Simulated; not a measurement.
# Mg on the Si site in CaMg₃Si₄O₁₂: how the atoms around it move

Mg on the Si site in CaMg₃Si₄O₁₂, a crystal with space group C2: neutral, in a supercell of 80 atoms. The atoms were relaxed with PBEsol.

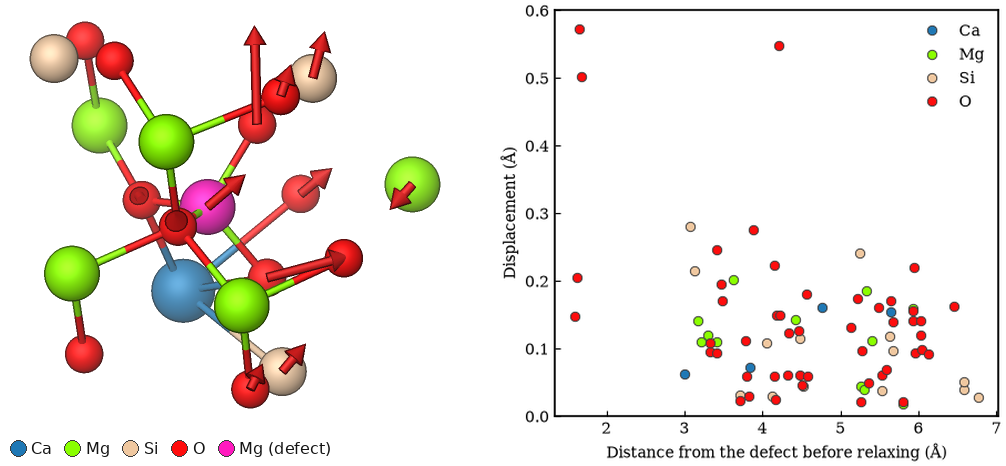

Left: the surroundings of the defect before relaxing, with arrows 3 times as long as the displacements. Right: how far each other atom moves.

The nearest neighbours of the Mg atom are four O. Their distance from it grows from 1.64 to 1.90 Å on average. Mg itself leaves the site's centre by 0.29 Å. The largest displacement of another atom is 0.57 Å; beyond 4.8 Å, half the shortest distance between a defect and its periodic image, no atom moves by more than 0.25 Å.

Run time: 3 min on 4 threads of Arm Neoverse V2, shared host (relaxation of atoms, PBEsol, Ca4Mg13Si15O48, 80 atoms, k-mesh 1×1×1, cutoff 420 eV).
